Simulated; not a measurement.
# Si₂O (triplet): PBE, BLYP, r2SCAN, B97M-V, PBE0, B3LYP over vertical spin and charge gaps, def2-QZVPP

Aim: run Si₂O (triplet) with these functionals over vertical spin and charge gaps, and hold them against the top wave-function level at the same points.

Program: an electronic-structure code, Gaussian basis. Level of theory: def2-QZVPP, all electrons in the functionals. These are calculated values, not measurements.

Plan: PBE, BLYP, r2SCAN, B97M-V, PBE0, B3LYP, at charge 0, triplet; charge 0, singlet; charge 0, quintet; charge 1, doublet; charge 1, quartet.

2 further runs of the same task are left out: 2 set aside as unsound or not needed.

## (1) What is computed

The geometry is a PBE0/def2-TZVP stationary point (not a proven minimum).

3 atoms, charge 0, spin multiplicity 3.

Atoms are counted from 1 here; the program's logs count them from 0.

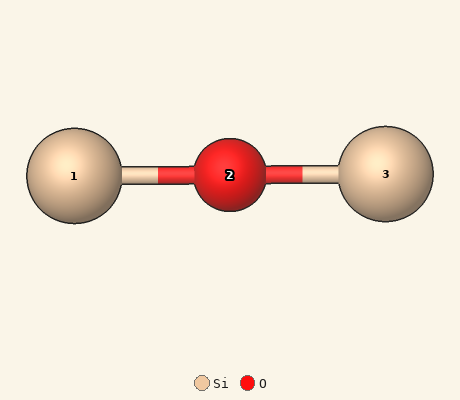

The geometry (silicon light orange, oxygen red); atoms are numbered from 1 in the order of the file.

No dispersion term is added; B97M-V holds VV10 nonlocal correlation. B3LYP takes the VWN-RPA correlation.

The geometry shown and the zero of energy belong to the point charge 0, triplet. The yardstick, UCCSD(T), and other wave-function levels (R restricted, U unrestricted, valence and pair active spaces) come from earlier runs.

## (2) PBE, charge 0, triplet

Input file in.yaml:

```yaml
crystal:
  periodic: [false, false, false]
  atoms:
    - {symbol: Si, position_ang: [0.000000, 0.000000, 1.638100]}
    - {symbol: O, position_ang: [0.000000, 0.000000, 0.000000]}
    - {symbol: Si, position_ang: [0.000000, 0.000000, -1.638100]}
basis:
  gaussian: {orbitals: "def2-QZVPP.json"}
magnetization: {spin_polarized: true, initial_magnetization: 2}
hamiltonian: {xc: {name: PBE}}
output: {orbitals: {seedname: orbitals}}
```

Run with:

```console
dft run in.yaml --threads 1 --pin off --events-out ev --progress --plain --max-ram 2393MiB
```

The log of the run, cut to the lines that bear on the results:

```text
Functional definition: PBE
  name "PBE"
  cite "Perdew, Burke & Ernzerhof, Phys. Rev. Lett. 77, 3865 (1996) doi:10.1103/PhysRevLett.77.3865"
  parent pbe
[...]
884 factors; their error is unknown
[...]
mean field -17792.71062280 eV, -653.8700550556 hartree, gradient 6.5e-6 eV, S^2 2.014071; 11 other end points of the search recorded, 0 dependent functions left out
reference -17792.71066005 eV, -653.8700564244 hartree; 19, 17 occupied and 178, 180 virtual orbitals, 884 factors
Total energy: -17792.71066005 eV, -653.8700564244 hartree
```

Run time: 40 s. Hardware: 1 thread of Arm Neoverse V1, shared host; peak memory 0.48 GiB.

From the report: ⟨S²⟩ of the determinant 2.014 (pure triplet: 2.00).

## (3) PBE, charge 0, singlet

Changes to in.yaml since step 2:

```diff
@@ -8,3 +8,3 @@
   gaussian: {orbitals: "def2-QZVPP.json"}
-magnetization: {spin_polarized: true, initial_magnetization: 2}
+magnetization: {spin_polarized: true, initial_magnetization: 0}
 hamiltonian: {xc: {name: PBE}}
```

Same command.

The log of the run, cut to the lines that bear on the results:

```text
Functional definition: PBE
  name "PBE"
  cite "Perdew, Burke & Ernzerhof, Phys. Rev. Lett. 77, 3865 (1996) doi:10.1103/PhysRevLett.77.3865"
  parent pbe
[...]
884 factors; their error is unknown
[...]
mean field -17792.53859233 eV, -653.8637330524 hartree, gradient 1.6e-5 eV, S^2 1.014636; 17 other end points of the search recorded, 0 dependent functions left out
reference -17792.53862672 eV, -653.8637343162 hartree; 18, 18 occupied and 179, 179 virtual orbitals, 884 factors
Total energy: -17792.53862672 eV, -653.8637343162 hartree
```

Wall time 62 s (1 thread of Arm Neoverse V1, shared host); peak memory 0.48 GiB.

From the report: ⟨S²⟩ of the determinant 1.015 (pure singlet: 0.00). The determinant is far from a pure spin state, so its energy mixes those of several spin states (harmless only where they are near-degenerate, as at dissociation).

From charge 0, triplet: +0.172 eV.

## (4) PBE, charge 0, quintet

Changes to in.yaml since step 3:

```diff
@@ -8,3 +8,3 @@
   gaussian: {orbitals: "def2-QZVPP.json"}
-magnetization: {spin_polarized: true, initial_magnetization: 0}
+magnetization: {spin_polarized: true, initial_magnetization: 4}
 hamiltonian: {xc: {name: PBE}}
```

The command is unchanged.

The log of the run, cut to the lines that bear on the results:

```text
Functional definition: PBE
  name "PBE"
  cite "Perdew, Burke & Ernzerhof, Phys. Rev. Lett. 77, 3865 (1996) doi:10.1103/PhysRevLett.77.3865"
  parent pbe
[...]
884 factors; their error is unknown
[...]
mean field -17788.85143182 eV, -653.7282324030 hartree, gradient 8.7e-7 eV, S^2 6.007014; 10 other end points of the search recorded, 0 dependent functions left out
reference -17788.85146871 eV, -653.7282337584 hartree; 20, 16 occupied and 177, 181 virtual orbitals, 884 factors
Total energy: -17788.85146871 eV, -653.7282337584 hartree
```

Run time: 39 s. Hardware: 1 thread of Arm Neoverse V1, shared host; peak memory 0.51 GiB.

From the report: ⟨S²⟩ of the determinant 6.007 (pure quintet: 6.00).

From charge 0, triplet: +3.859 eV.

## (5) PBE, charge 1, doublet

Changes to in.yaml since step 4:

```diff
@@ -8,3 +8,4 @@
   gaussian: {orbitals: "def2-QZVPP.json"}
-magnetization: {spin_polarized: true, initial_magnetization: 4}
+total_charge: 1
+magnetization: {spin_polarized: true, initial_magnetization: 1}
 hamiltonian: {xc: {name: PBE}}
```

The command is unchanged.

The log of the run, cut to the lines that bear on the results:

```text
Functional definition: PBE
  name "PBE"
  cite "Perdew, Burke & Ernzerhof, Phys. Rev. Lett. 77, 3865 (1996) doi:10.1103/PhysRevLett.77.3865"
  parent pbe
[...]
884 factors; their error is unknown
[...]
mean field -17786.01203598 eV, -653.6238865304 hartree, gradient 3.2e-5 eV, S^2 0.757696; 5 other end points of the search recorded, 0 dependent functions left out
reference -17786.01207798 eV, -653.6238880739 hartree; 18, 17 occupied and 179, 180 virtual orbitals, 884 factors
Total energy: -17786.01207798 eV, -653.6238880739 hartree
```

It took 17 s on 1 thread of Arm Neoverse V1, shared host; peak memory 0.44 GiB.

From the report: ⟨S²⟩ of the determinant 0.758 (pure doublet: 0.75).

From charge 0, triplet: +6.699 eV.

## (6) PBE, charge 1, quartet

Changes to in.yaml since step 5:

```diff
@@ -9,3 +9,3 @@
 total_charge: 1
-magnetization: {spin_polarized: true, initial_magnetization: 1}
+magnetization: {spin_polarized: true, initial_magnetization: 3}
 hamiltonian: {xc: {name: PBE}}
```

The command is unchanged.

The log of the run, cut to the lines that bear on the results:

```text
Functional definition: PBE
  name "PBE"
  cite "Perdew, Burke & Ernzerhof, Phys. Rev. Lett. 77, 3865 (1996) doi:10.1103/PhysRevLett.77.3865"
  parent pbe
[...]
884 factors; their error is unknown
[...]
mean field -17782.60306636 eV, -653.4986092074 hartree, gradient 1.2e-5 eV, S^2 3.757630; 16 other end points of the search recorded, 0 dependent functions left out
reference -17782.60311204 eV, -653.4986108863 hartree; 19, 16 occupied and 178, 181 virtual orbitals, 884 factors
Total energy: -17782.60311204 eV, -653.4986108863 hartree
```

It took 47 s on 1 thread of Arm Neoverse V1, shared host; peak memory 0.51 GiB.

From the report: ⟨S²⟩ of the determinant 3.758 (pure quartet: 3.75).

From charge 0, triplet: +10.108 eV.

## (7) BLYP, charge 0, triplet

Changes to in.yaml since step 6:

```diff
@@ -8,5 +8,3 @@
   gaussian: {orbitals: "def2-QZVPP.json"}
-total_charge: 1
-magnetization: {spin_polarized: true, initial_magnetization: 3}
-hamiltonian: {xc: {name: PBE}}
-output: {orbitals: {seedname: orbitals}}
+magnetization: {spin_polarized: true, initial_magnetization: 2}
+hamiltonian: {xc: {name: BLYP}}
```

The command is unchanged.

The log of the run, cut to the lines that bear on the results:

```text
Functional definition: BLYP
  name "BLYP"
  cite "Becke, Phys. Rev. A 38, 3098 (1988) doi:10.1103/PhysRevA.38.3098"
  cite "Lee, Yang & Parr, Phys. Rev. B 37, 785 (1988) doi:10.1103/PhysRevB.37.785"
[...]
884 factors; their error is unknown
[...]
mean field -17803.04151620 eV, -654.2497083855 hartree, gradient 1.7e-5 eV, S^2 2.009110; 11 other end points of the search recorded, 0 dependent functions left out
reference -17803.04177180 eV, -654.2497177787 hartree; 19, 17 occupied and 178, 180 virtual orbitals, 884 factors
Total energy: -17803.04177180 eV, -654.2497177787 hartree
```

It took 41 s on 1 thread of Arm Neoverse V1, shared host; peak memory 0.48 GiB.

From the report: ⟨S²⟩ of the determinant 2.009 (pure triplet: 2.00).

## (8) BLYP, charge 0, singlet

Changes to in.yaml since step 7:

```diff
@@ -8,3 +8,3 @@
   gaussian: {orbitals: "def2-QZVPP.json"}
-magnetization: {spin_polarized: true, initial_magnetization: 2}
+magnetization: {spin_polarized: true, initial_magnetization: 0}
 hamiltonian: {xc: {name: BLYP}}
```

Same command.

The log of the run, cut to the lines that bear on the results:

```text
Functional definition: BLYP
  name "BLYP"
  cite "Becke, Phys. Rev. A 38, 3098 (1988) doi:10.1103/PhysRevA.38.3098"
  cite "Lee, Yang & Parr, Phys. Rev. B 37, 785 (1988) doi:10.1103/PhysRevB.37.785"
[...]
884 factors; their error is unknown
[...]
mean field -17802.91418236 eV, -654.2450289529 hartree, gradient 8.0e-6 eV, S^2 1.010646; 16 other end points of the search recorded, 0 dependent functions left out
reference -17802.91443384 eV, -654.2450381949 hartree; 18, 18 occupied and 179, 179 virtual orbitals, 884 factors
Total energy: -17802.91443384 eV, -654.2450381949 hartree
```

It took 67 s on 1 thread of Arm Neoverse V1, shared host; peak memory 0.52 GiB.

From the report: ⟨S²⟩ of the determinant 1.011 (pure singlet: 0.00). The determinant is far from a pure spin state, so its energy mixes those of several spin states (harmless only where they are near-degenerate, as at dissociation).

From charge 0, triplet: +0.127 eV.

## (9) BLYP, charge 0, quintet

Changes to in.yaml since step 8:

```diff
@@ -8,3 +8,3 @@
   gaussian: {orbitals: "def2-QZVPP.json"}
-magnetization: {spin_polarized: true, initial_magnetization: 0}
+magnetization: {spin_polarized: true, initial_magnetization: 4}
 hamiltonian: {xc: {name: BLYP}}
```

Same command.

The log of the run, cut to the lines that bear on the results:

```text
Functional definition: BLYP
  name "BLYP"
  cite "Becke, Phys. Rev. A 38, 3098 (1988) doi:10.1103/PhysRevA.38.3098"
  cite "Lee, Yang & Parr, Phys. Rev. B 37, 785 (1988) doi:10.1103/PhysRevB.37.785"
[...]
884 factors; their error is unknown
[...]
mean field -17798.97381773 eV, -654.1002232238 hartree, gradient 7.9e-6 eV, S^2 6.005185; 10 other end points of the search recorded, 0 dependent functions left out
reference -17798.97406955 eV, -654.1002324779 hartree; 20, 16 occupied and 177, 181 virtual orbitals, 884 factors
Total energy: -17798.97406955 eV, -654.1002324779 hartree
```

It took 34 s on 1 thread of Arm Neoverse V1, shared host; peak memory 0.47 GiB.

From the report: ⟨S²⟩ of the determinant 6.005 (pure quintet: 6.00).

From charge 0, triplet: +4.068 eV.

## (10) BLYP, charge 1, doublet

Changes to in.yaml since step 9:

```diff
@@ -8,3 +8,4 @@
   gaussian: {orbitals: "def2-QZVPP.json"}
-magnetization: {spin_polarized: true, initial_magnetization: 4}
+total_charge: 1
+magnetization: {spin_polarized: true, initial_magnetization: 1}
 hamiltonian: {xc: {name: BLYP}}
```

The command is unchanged.

The log of the run, cut to the lines that bear on the results:

```text
Functional definition: BLYP
  name "BLYP"
  cite "Becke, Phys. Rev. A 38, 3098 (1988) doi:10.1103/PhysRevA.38.3098"
  cite "Lee, Yang & Parr, Phys. Rev. B 37, 785 (1988) doi:10.1103/PhysRevB.37.785"
[...]
884 factors; their error is unknown
[...]
mean field -17796.59068270 eV, -654.0126446268 hartree, gradient 2.4e-5 eV, S^2 0.755505; 5 other end points of the search recorded, 0 dependent functions left out
reference -17796.59096872 eV, -654.0126551380 hartree; 18, 17 occupied and 179, 180 virtual orbitals, 884 factors
Total energy: -17796.59096872 eV, -654.0126551380 hartree
```

Wall time 19 s (1 thread of Arm Neoverse V1, shared host); peak memory 0.43 GiB.

From the report: ⟨S²⟩ of the determinant 0.756 (pure doublet: 0.75).

From charge 0, triplet: +6.451 eV.

## (11) BLYP, charge 1, quartet

Changes to in.yaml since step 10:

```diff
@@ -9,3 +9,3 @@
 total_charge: 1
-magnetization: {spin_polarized: true, initial_magnetization: 1}
+magnetization: {spin_polarized: true, initial_magnetization: 3}
 hamiltonian: {xc: {name: BLYP}}
```

The command is unchanged.

The log of the run, cut to the lines that bear on the results:

```text
Functional definition: BLYP
  name "BLYP"
  cite "Becke, Phys. Rev. A 38, 3098 (1988) doi:10.1103/PhysRevA.38.3098"
  cite "Lee, Yang & Parr, Phys. Rev. B 37, 785 (1988) doi:10.1103/PhysRevB.37.785"
[...]
884 factors; their error is unknown
[...]
mean field -17792.95479874 eV, -653.8790283558 hartree, gradient 1.0e-6 eV, S^2 3.756313; 18 other end points of the search recorded, 0 dependent functions left out
reference -17792.95508312 eV, -653.8790388065 hartree; 19, 16 occupied and 178, 181 virtual orbitals, 884 factors
Total energy: -17792.95508312 eV, -653.8790388065 hartree
```

Wall time 57 s (1 thread of Arm Neoverse V1, shared host); peak memory 0.51 GiB.

From the report: ⟨S²⟩ of the determinant 3.756 (pure quartet: 3.75).

From charge 0, triplet: +10.087 eV.

## (12) r2SCAN, charge 0, triplet

Changes to in.yaml since step 11:

```diff
@@ -8,4 +8,3 @@
   gaussian: {orbitals: "def2-QZVPP.json"}
-total_charge: 1
-magnetization: {spin_polarized: true, initial_magnetization: 3}
-hamiltonian: {xc: {name: BLYP}}
+magnetization: {spin_polarized: true, initial_magnetization: 2}
+hamiltonian: {xc: {name: r2SCAN}}
```

Launched as before.

The log of the run, cut to the lines that bear on the results:

```text
Functional definition: r2SCAN
  name "r2SCAN"
  cite "Furness, Kaplan, Ning, Perdew & Sun, J. Phys. Chem. Lett. 11, 8208 (2020) doi:10.1021/acs.jpclett.0c02405"
  cite "Furness, Kaplan, Ning, Perdew & Sun, J. Phys. Chem. Lett. 11, 9248 (2020) doi:10.1021/acs.jpclett.0c03077"
  parent r2scan
[...]
884 factors; their error is unknown
[...]
mean field -17800.06013085 eV, -654.1401444947 hartree, gradient 6.6e-6 eV, S^2 2.031947; 13 other end points of the search recorded, 0 dependent functions left out
reference -17800.06014762 eV, -654.1401451109 hartree; 19, 17 occupied and 178, 180 virtual orbitals, 884 factors
Total energy: -17800.06014762 eV, -654.1401451109 hartree
```

It took 84 s on 1 thread of Arm Neoverse V1, shared host; peak memory 0.5 GiB.

From the report: ⟨S²⟩ of the determinant 2.032 (pure triplet: 2.00).

## (13) r2SCAN, charge 0, singlet

Changes to in.yaml since step 12:

```diff
@@ -8,3 +8,3 @@
   gaussian: {orbitals: "def2-QZVPP.json"}
-magnetization: {spin_polarized: true, initial_magnetization: 2}
+magnetization: {spin_polarized: true, initial_magnetization: 0}
 hamiltonian: {xc: {name: r2SCAN}}
```

Launched as before.

The log of the run, cut to the lines that bear on the results:

```text
Functional definition: r2SCAN
  name "r2SCAN"
  cite "Furness, Kaplan, Ning, Perdew & Sun, J. Phys. Chem. Lett. 11, 8208 (2020) doi:10.1021/acs.jpclett.0c02405"
  cite "Furness, Kaplan, Ning, Perdew & Sun, J. Phys. Chem. Lett. 11, 9248 (2020) doi:10.1021/acs.jpclett.0c03077"
  parent r2scan
[...]
884 factors; their error is unknown
[...]
mean field -17799.92647438 eV, -654.1352327101 hartree, gradient 1.2e-5 eV, S^2 1.033651; 15 other end points of the search recorded, 0 dependent functions left out
reference -17799.92649136 eV, -654.1352333339 hartree; 18, 18 occupied and 179, 179 virtual orbitals, 884 factors
Total energy: -17799.92649136 eV, -654.1352333339 hartree
```

Wall time 2.8 min (1 thread of Arm Neoverse V1, shared host); peak memory 0.59 GiB.

From the report: ⟨S²⟩ of the determinant 1.034 (pure singlet: 0.00). The determinant is far from a pure spin state, so its energy mixes those of several spin states (harmless only where they are near-degenerate, as at dissociation).

From charge 0, triplet: +0.134 eV.

## (14) r2SCAN, charge 0, quintet

Changes to in.yaml since step 13:

```diff
@@ -8,3 +8,3 @@
   gaussian: {orbitals: "def2-QZVPP.json"}
-magnetization: {spin_polarized: true, initial_magnetization: 0}
+magnetization: {spin_polarized: true, initial_magnetization: 4}
 hamiltonian: {xc: {name: r2SCAN}}
```

The command is unchanged.

The log of the run, cut to the lines that bear on the results:

```text
Functional definition: r2SCAN
  name "r2SCAN"
  cite "Furness, Kaplan, Ning, Perdew & Sun, J. Phys. Chem. Lett. 11, 8208 (2020) doi:10.1021/acs.jpclett.0c02405"
  cite "Furness, Kaplan, Ning, Perdew & Sun, J. Phys. Chem. Lett. 11, 9248 (2020) doi:10.1021/acs.jpclett.0c03077"
  parent r2scan
[...]
884 factors; their error is unknown
[...]
mean field -17796.47697647 eV, -654.0084660001 hartree, gradient 2.2e-5 eV, S^2 6.011829; 13 other end points of the search recorded, 0 dependent functions left out
reference -17796.47699331 eV, -654.0084666186 hartree; 20, 16 occupied and 177, 181 virtual orbitals, 884 factors
Total energy: -17796.47699331 eV, -654.0084666186 hartree
```

Wall time 85 s (1 thread of Arm Neoverse V1, shared host); peak memory 0.53 GiB.

From the report: ⟨S²⟩ of the determinant 6.012 (pure quintet: 6.00).

From charge 0, triplet: +3.583 eV.

## (15) r2SCAN, charge 1, doublet

Changes to in.yaml since step 14:

```diff
@@ -8,3 +8,4 @@
   gaussian: {orbitals: "def2-QZVPP.json"}
-magnetization: {spin_polarized: true, initial_magnetization: 4}
+total_charge: 1
+magnetization: {spin_polarized: true, initial_magnetization: 1}
 hamiltonian: {xc: {name: r2SCAN}}
```

Launched as before.

The log of the run, cut to the lines that bear on the results:

```text
Functional definition: r2SCAN
  name "r2SCAN"
  cite "Furness, Kaplan, Ning, Perdew & Sun, J. Phys. Chem. Lett. 11, 8208 (2020) doi:10.1021/acs.jpclett.0c02405"
  cite "Furness, Kaplan, Ning, Perdew & Sun, J. Phys. Chem. Lett. 11, 9248 (2020) doi:10.1021/acs.jpclett.0c03077"
  parent r2scan
[...]
884 factors; their error is unknown
[...]
mean field -17793.30538798 eV, -653.8919122726 hartree, gradient 3.0e-5 eV, S^2 0.766889; 7 other end points of the search recorded, 0 dependent functions left out
reference -17793.30540528 eV, -653.8919129085 hartree; 18, 17 occupied and 179, 180 virtual orbitals, 884 factors
Total energy: -17793.30540528 eV, -653.8919129085 hartree
```

Run time: 42 s. Hardware: 1 thread of Arm Neoverse V1, shared host; peak memory 0.49 GiB.

From the report: ⟨S²⟩ of the determinant 0.767 (pure doublet: 0.75).

From charge 0, triplet: +6.755 eV.

## (16) r2SCAN, charge 1, quartet

Changes to in.yaml since step 15:

```diff
@@ -9,3 +9,3 @@
 total_charge: 1
-magnetization: {spin_polarized: true, initial_magnetization: 1}
+magnetization: {spin_polarized: true, initial_magnetization: 3}
 hamiltonian: {xc: {name: r2SCAN}}
```

Same command.

The log of the run, cut to the lines that bear on the results:

```text
Functional definition: r2SCAN
  name "r2SCAN"
  cite "Furness, Kaplan, Ning, Perdew & Sun, J. Phys. Chem. Lett. 11, 8208 (2020) doi:10.1021/acs.jpclett.0c02405"
  cite "Furness, Kaplan, Ning, Perdew & Sun, J. Phys. Chem. Lett. 11, 9248 (2020) doi:10.1021/acs.jpclett.0c03077"
  parent r2scan
[...]
884 factors; their error is unknown
[...]
mean field -17790.15229053 eV, -653.7760380787 hartree, gradient 1.4e-5 eV, S^2 3.761680; 12 other end points of the search recorded, 0 dependent functions left out
reference -17790.15230911 eV, -653.7760387615 hartree; 19, 16 occupied and 178, 181 virtual orbitals, 884 factors
Total energy: -17790.15230911 eV, -653.7760387615 hartree
```

It took 1.8 min on 1 thread of Arm Neoverse V1, shared host; peak memory 0.57 GiB.

From the report: ⟨S²⟩ of the determinant 3.762 (pure quartet: 3.75).

From charge 0, triplet: +9.908 eV.

## (17) B97M-V, charge 0, triplet

Changes to in.yaml since step 16:

```diff
@@ -8,4 +8,3 @@
   gaussian: {orbitals: "def2-QZVPP.json"}
-total_charge: 1
-magnetization: {spin_polarized: true, initial_magnetization: 3}
-hamiltonian: {xc: {name: r2SCAN}}
+magnetization: {spin_polarized: true, initial_magnetization: 2}
+hamiltonian: {xc: {name: B97M-V}}
```

Launched as before.

The log of the run, cut to the lines that bear on the results:

```text
Functional definition: B97M-V
  name "B97M-V"
  cite "Mardirossian & Head-Gordon, J. Chem. Phys. 142, 074111 (2015) doi:10.1063/1.4907719"
  cite "Becke, J. Chem. Phys. 107, 8554 (1997) doi:10.1063/1.475007"
  cite "Vydrov & Van Voorhis, J. Chem. Phys. 133, 244103 (2010) doi:10.1063/1.3521275"
  # Of w^i u^j: cxij and so on, Table III.
[...]
  gx(w, u) = cx00 + cx01*u + cx02*u^2 + (cx10 + cx11*u)*w
[...]
  gos(w, u) = cos00 + cos01*u + cos03*u^3 + cos10*w + cos32*w^3*u^2
[...]
      + integral(e_c_pw_mod_opposite_spin*gos(b97_w_opposite, b97_u_opposite)) + vv10(b, c)
884 factors; their error is unknown
[...]
mean field -17797.83050315 eV, -654.0582071880 hartree, gradient 1.8e-5 eV, S^2 2.021350; 12 other end points of the search recorded, 0 dependent functions left out
reference -17797.83055636 eV, -654.0582091436 hartree; 19, 17 occupied and 178, 180 virtual orbitals, 884 factors
Total energy: -17797.83055636 eV, -654.0582091436 hartree
```

It took 2.6 min on 1 thread of Arm Neoverse V1, shared host; peak memory 0.61 GiB.

From the report: ⟨S²⟩ of the determinant 2.021 (pure triplet: 2.00).

## (18) B97M-V, charge 0, singlet

Changes to in.yaml since step 17:

```diff
@@ -8,3 +8,3 @@
   gaussian: {orbitals: "def2-QZVPP.json"}
-magnetization: {spin_polarized: true, initial_magnetization: 2}
+magnetization: {spin_polarized: true, initial_magnetization: 0}
 hamiltonian: {xc: {name: B97M-V}}
```

The command is unchanged.

The log of the run, cut to the lines that bear on the results:

```text
Functional definition: B97M-V
  name "B97M-V"
  cite "Mardirossian & Head-Gordon, J. Chem. Phys. 142, 074111 (2015) doi:10.1063/1.4907719"
  cite "Becke, J. Chem. Phys. 107, 8554 (1997) doi:10.1063/1.475007"
  cite "Vydrov & Van Voorhis, J. Chem. Phys. 133, 244103 (2010) doi:10.1063/1.3521275"
  # Of w^i u^j: cxij and so on, Table III.
[...]
  gx(w, u) = cx00 + cx01*u + cx02*u^2 + (cx10 + cx11*u)*w
[...]
  gos(w, u) = cos00 + cos01*u + cos03*u^3 + cos10*w + cos32*w^3*u^2
[...]
      + integral(e_c_pw_mod_opposite_spin*gos(b97_w_opposite, b97_u_opposite)) + vv10(b, c)
884 factors; their error is unknown
[...]
mean field -17797.59670841 eV, -654.0496153896 hartree, gradient 1.2e-5 eV, S^2 1.014426; 16 other end points of the search recorded, 0 dependent functions left out
reference -17797.59675818 eV, -654.0496172187 hartree; 18, 18 occupied and 179, 179 virtual orbitals, 884 factors
Total energy: -17797.59675818 eV, -654.0496172187 hartree
```

Wall time 3.7 min (1 thread of Arm Neoverse V1, shared host); peak memory 0.66 GiB.

From the report: ⟨S²⟩ of the determinant 1.014 (pure singlet: 0.00). The determinant is far from a pure spin state, so its energy mixes those of several spin states (harmless only where they are near-degenerate, as at dissociation).

From charge 0, triplet: +0.234 eV.

(Continued in part 2 of 2.)
